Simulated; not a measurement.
# CH5FSeSi: a spread of methods and bases

How do the results and run time of CH5FSeSi respond when the settings are drawn wide?

Computed with an electronic-structure code, Gaussian basis. Level: the settings change from run to run.

## (1) The geometry

The geometry comes from an earlier relaxation with PBE0-D4 in a triple-zeta def2 set; it is a stationary point, not always the lowest conformer.

SMILES `FC[SiH2][SeH]`, 9 atoms, charge 0, spin multiplicity 1.

Atoms are counted from 1 here; the program's logs count them from 0.

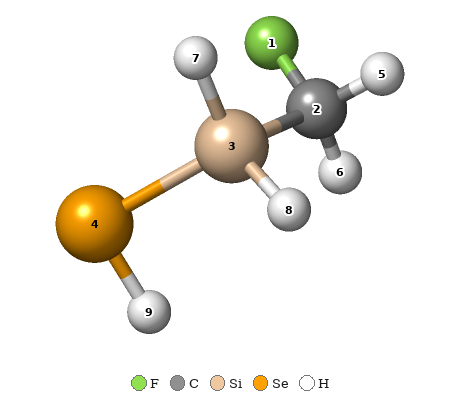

The structure; fluorine green, carbon grey, silicon light orange, selenium orange, hydrogen white; atoms are numbered from 1 in the order of the file.

As a file:

```xyz
9

F    -1.4800    1.4855    0.0428
C    -0.1702    1.1534    0.3503
Si    0.0704   -0.7248    0.3773
Se   -0.3346   -1.7076   -1.6330
H     0.0710    1.5747    1.3342
H     0.4893    1.6265   -0.3855
H    -0.8984   -1.3441    1.3133
H     1.4665   -0.9751    0.8239
H     0.8747   -1.1349   -2.2402
```

## (2) PBEsol/def2-SVPD

Set apart from the defaults: charge +1, multiplicity 2, finite nuclei, D4 dispersion, high accuracy.

Contents of in.yaml:

```yaml
crystal:
  periodic: [false, false, false]
  atoms:
    - {symbol: F, position_ang: [-1.479977, 1.485471, 0.042790]}
    - {symbol: C, position_ang: [-0.170212, 1.153434, 0.350264]}
    - {symbol: Si, position_ang: [0.070364, -0.724775, 0.377274]}
    - {symbol: Se, position_ang: [-0.334593, -1.707595, -1.633007]}
    - {symbol: H, position_ang: [0.070999, 1.574657, 1.334182]}
    - {symbol: H, position_ang: [0.489301, 1.626549, -0.385491]}
    - {symbol: H, position_ang: [-0.898412, -1.344075, 1.313326]}
    - {symbol: H, position_ang: [1.466472, -0.975112, 0.823892]}
    - {symbol: H, position_ang: [0.874656, -1.134854, -2.240231]}
basis:
  gaussian: {orbitals: def2-SVPD, nuclear_model: gaussian}
total_charge: 1
magnetization: {spin_polarized: true, initial_magnetization: 1}
hamiltonian: {xc: {name: PBEsol}, dispersion: d4}
accuracy: high
output: {forces: true}
```

Run with:

```bash
$ dft run in.yaml --threads 4 --pin off --events-out ev --progress --plain --max-ram 10444MiB
```

What it wrote, cut to the lines that bear on the results:

```text
Functional definition: PBEsol
  name "PBEsol"
  cite "Perdew et al., Phys. Rev. Lett. 100, 136406 (2008) doi:10.1103/PhysRevLett.100.136406"
  cite "Perdew, Burke & Ernzerhof, Phys. Rev. Lett. 77, 3865 (1996) doi:10.1103/PhysRevLett.77.3865"
  parent pbesol
[...]
2897 factors; integrals over basis functions are off by at most 4.9e-9 eV
[...]
mean field -76951.23539258 eV, -2827.9057412564 hartree, gradient 6.8e-8 eV, S^2 0.752005; 3 other end points of the search recorded, 0 dependent functions left out
[...]
reference -76951.23539898 eV, -2827.9057414917 hartree; 34, 33 occupied and 114, 115 virtual orbitals, 2897 factors
Total energy: -76951.29121402 eV, -2827.9077926565 hartree
Atom 0 at    -1.479977     1.485471     0.042790 Å, force     0.599650    -0.336619     0.183104 eV/Å
Atom 1 at    -0.170212     1.153434     0.350264 Å, force    -1.221611     1.102872    -0.777325 eV/Å
Atom 2 at     0.070364    -0.724775     0.377274 Å, force    -0.112979    -0.443277     1.087910 eV/Å
Atom 3 at    -0.334593    -1.707595    -1.633007 Å, force    -0.472452    -0.324696    -0.278007 eV/Å
Atom 4 at     0.070999     1.574657     1.334182 Å, force     0.158489    -0.139852     0.759211 eV/Å
Atom 5 at     0.489301     1.626549    -0.385491 Å, force     0.406926     0.146803    -0.509786 eV/Å
Atom 6 at    -0.898412    -1.344075     1.313326 Å, force    -0.277365    -0.141545     0.007644 eV/Å
Atom 7 at     1.466472    -0.975112     0.823892 Å, force     0.438136    -0.025233    -0.194386 eV/Å
Atom 8 at     0.874656    -1.134854    -2.240231 Å, force     0.481205     0.161548    -0.278365 eV/Å
Dipole moment:     0.597080    -0.014076     0.120856 e Å
```

Wall time 12 s (4 threads of Arm Neoverse V1, shared host); peak memory 0.68 GiB.

Largest force 1.820 eV/Å, ⟨S²⟩ 0.752.

## (3) BHLYP/def2-SVPD

This run has charge +1, multiplicity 2, atoms shaken by 0.15 Å, relativity set to none, high accuracy.

Contents of in.yaml:

```yaml
crystal:
  periodic: [false, false, false]
  atoms:
    - {symbol: F, position_ang: [-1.524399, 1.226351, 0.025349]}
    - {symbol: C, position_ang: [-0.164674, 1.613882, 0.392179]}
    - {symbol: Si, position_ang: [0.129730, -0.447754, 0.506477]}
    - {symbol: Se, position_ang: [-0.564463, -1.488415, -1.644205]}
    - {symbol: H, position_ang: [0.133075, 1.646534, 1.535961]}
    - {symbol: H, position_ang: [0.470694, 1.610763, -0.254613]}
    - {symbol: H, position_ang: [-0.859263, -1.298810, 1.392408]}
    - {symbol: H, position_ang: [1.735925, -0.973483, 0.830341]}
    - {symbol: H, position_ang: [0.939404, -1.192462, -2.343464]}
basis:
  gaussian: {orbitals: def2-SVPD}
total_charge: 1
magnetization: {spin_polarized: true, initial_magnetization: 1}
hamiltonian: {xc: {name: BHLYP}, pseudopotentials: {relativity: none}}
accuracy: high
output: {forces: true}
```

Same command.

What it wrote, cut to the lines that bear on the results:

```text
Functional definition: BHLYP
  name "BHLYP"
  cite "Becke, J. Chem. Phys. 98, 1372 (1993) doi:10.1063/1.464304"
  cite "Becke, Phys. Rev. A 38, 3098 (1988) doi:10.1103/PhysRevA.38.3098"
  cite "Lee, Yang & Parr, Phys. Rev. B 37, 785 (1988) doi:10.1103/PhysRevB.37.785"
[...]
2918 factors; integrals over basis functions are off by at most 4.9e-9 eV
[...]
mean field -77034.79471168 eV, -2830.9764895950 hartree, gradient 9.4e-8 eV, S^2 0.759381; 2 other end points of the search recorded, 0 dependent functions left out
[...]
reference -77034.79474490 eV, -2830.9764908157 hartree; 34, 33 occupied and 114, 115 virtual orbitals, 2918 factors
Total energy: -77034.79474490 eV, -2830.9764908157 hartree
Atom 0 at    -1.524399     1.226351     0.025349 Å, force     1.641999     2.338645     0.442557 eV/Å
Atom 1 at    -0.164674     1.613882     0.392179 Å, force    -7.766473    -6.582301    10.505605 eV/Å
Atom 2 at     0.129730    -0.447754     0.506477 Å, force     1.714976    -1.610885     1.604546 eV/Å
Atom 3 at    -0.564463    -1.488415    -1.644205 Å, force     3.049657     1.008218    -0.688268 eV/Å
Atom 4 at     0.133075     1.646534     1.535961 Å, force    -1.484845     1.337125    -2.510039 eV/Å
Atom 5 at     0.470694     1.610763    -0.254613 Å, force     7.140117     2.113856    -8.754031 eV/Å
Atom 6 at    -0.859263    -1.298810     1.392408 Å, force     0.907412     1.196689    -0.872000 eV/Å
Atom 7 at     1.735925    -0.973483     0.830341 Å, force    -2.555808     0.781556    -0.810996 eV/Å
Atom 8 at     0.939404    -1.192462    -2.343464 Å, force    -2.647035    -0.582902     1.082627 eV/Å
Dipole moment:     0.636466    -0.095436     0.053155 e Å
```

It took 17 s on 4 threads of Arm Neoverse V1, shared host; peak memory 1 GiB.

Largest force 14.629 eV/Å, ⟨S²⟩ 0.759.

## (4) HSE06/def2-TZVPD

Options: atoms shaken by 0.08 Å, the search for lower states set to off.

Contents of in.yaml:

```yaml
crystal:
  periodic: [false, false, false]
  atoms:
    - {symbol: F, position_ang: [-1.486246, 1.413881, 0.000427]}
    - {symbol: C, position_ang: [-0.222334, 1.154506, 0.505460]}
    - {symbol: Si, position_ang: [-0.035965, -0.621772, 0.488886]}
    - {symbol: Se, position_ang: [-0.219544, -1.679873, -1.677622]}
    - {symbol: H, position_ang: [0.100037, 1.546391, 1.234680]}
    - {symbol: H, position_ang: [0.528545, 1.680437, -0.463776]}
    - {symbol: H, position_ang: [-0.783543, -1.264660, 1.148271]}
    - {symbol: H, position_ang: [1.502376, -0.912195, 0.933583]}
    - {symbol: H, position_ang: [0.832562, -1.165510, -2.277709]}
basis:
  gaussian: {orbitals: def2-TZVPD}
hamiltonian: {xc: {name: HSE06}}
scf: {lower_state_search: off}
output: {forces: true}
```

The command is unchanged.

What it wrote, cut to the lines that bear on the results:

```text
Functional definition: HSE06
  name "HSE06"
  cite "Heyd, Scuseria & Ernzerhof, J. Chem. Phys. 118, 8207 (2003) doi:10.1063/1.1564060"
  cite "Krukau, Vydrov, Izmaylov & Scuseria, J. Chem. Phys. 125, 224106 (2006) doi:10.1063/1.2404663"
  cite "Heyd & Scuseria, J. Chem. Phys. 120, 7274 (2004) doi:10.1063/1.1668634"
  cite "Ernzerhof & Perdew, J. Chem. Phys. 109, 3313 (1998) doi:10.1063/1.476928"
  cite "Perdew, Burke & Ernzerhof, Phys. Rev. Lett. 77, 3865 (1996) doi:10.1103/PhysRevLett.77.3865"
  parent pbe
[...]
  # The whole range is PBE's own exchange, as in plane waves. The composition of these papers is wPBEh.
[...]
1375 factors; their error is unknown
147 factors; integrals over basis functions are off by at most 5.4e-6 eV
[...]
Atom 0 at    -1.486246     1.413881     0.000427 Å, force    -0.492222     0.711046     1.113258 eV/Å
Atom 1 at    -0.222334     1.154506     0.505460 Å, force    -1.863316    -2.989548   -14.647267 eV/Å
Atom 2 at    -0.035965    -0.621772     0.488886 Å, force     9.562682     2.404020    -7.000234 eV/Å
Atom 3 at    -0.219544    -1.679873    -1.677622 Å, force    -4.137100    -1.448774     3.227448 eV/Å
Atom 4 at     0.100037     1.546391     1.234680 Å, force     3.301981     6.313947    10.643712 eV/Å
Atom 5 at     0.528545     1.680437    -0.463776 Å, force    -1.682670    -1.811287     2.935956 eV/Å
Atom 6 at    -0.783543    -1.264660     1.148271 Å, force    -6.940101    -5.596844     6.007440 eV/Å
Atom 7 at     1.502376    -0.912195     0.933583 Å, force    -1.711193     0.363817    -0.322756 eV/Å
Atom 8 at     0.832562    -1.165510    -2.277709 Å, force     3.961939     2.053623    -1.957558 eV/Å
Dipole moment:     0.262183     0.243604     0.340782 e Å
Checks for a lower state left out: stability, starts, cluster_reference, orbital_swaps, neighbouring_geometries, increment
```

Run time: 4 s. Hardware: 4 threads of Arm Neoverse V1, shared host; peak memory 0.66 GiB.

Largest force 15.065 eV/Å, dipole 2.37 D.

## (5) LC-wPBE/cc-pVDZ

Set apart from the defaults: atoms shaken by 0.15 Å, finite nuclei.

Contents of in.yaml:

```yaml
crystal:
  periodic: [false, false, false]
  atoms:
    - {symbol: F, position_ang: [-1.359682, 1.334816, 0.202402]}
    - {symbol: C, position_ang: [-0.142233, 1.116262, 0.207435]}
    - {symbol: Si, position_ang: [0.313104, -0.695637, 0.553441]}
    - {symbol: Se, position_ang: [-0.572757, -1.771148, -1.637922]}
    - {symbol: H, position_ang: [-0.241944, 1.570161, 1.464248]}
    - {symbol: H, position_ang: [0.510319, 1.665262, -0.553545]}
    - {symbol: H, position_ang: [-0.828080, -1.438349, 1.577595]}
    - {symbol: H, position_ang: [1.678997, -1.180969, 0.496053]}
    - {symbol: H, position_ang: [1.059156, -1.174531, -2.248452]}
basis:
  gaussian: {orbitals: cc-pVDZ, nuclear_model: gaussian}
hamiltonian: {xc: {name: LC-wPBE}}
```

The command is unchanged.

What it wrote, cut to the lines that bear on the results:

```text
Functional definition: LC-wPBE
  name "LC-wPBE"
  cite "Vydrov & Scuseria, J. Chem. Phys. 125, 234109 (2006) doi:10.1063/1.2409292"
  cite "Heyd & Scuseria, J. Chem. Phys. 120, 7274 (2004) doi:10.1063/1.1668634"
  cite "Ernzerhof & Perdew, J. Chem. Phys. 109, 3313 (1998) doi:10.1063/1.476928"
  cite "Perdew, Burke & Ernzerhof, Phys. Rev. Lett. 77, 3865 (1996) doi:10.1103/PhysRevLett.77.3865"
  parent pbe
[...]
1228 factors; their error is unknown
366 factors; integrals over basis functions are off by at most 2.4e-5 eV
[...]
mean field -77043.94126809 eV, -2831.3126193432 hartree, gradient 3.8e-5 eV, S^2 0.000000; 0 other end points of the search recorded, 0 dependent functions left out
reference -77043.94126809 eV, -2831.3126193434 hartree; 34, 34 occupied and 64, 64 virtual orbitals, 1228 factors
Total energy: -77043.94126809 eV, -2831.3126193434 hartree
```

It took 1.2 s on 4 threads of Arm Neoverse V1, shared host.

(Continued in part 2 of 2.)
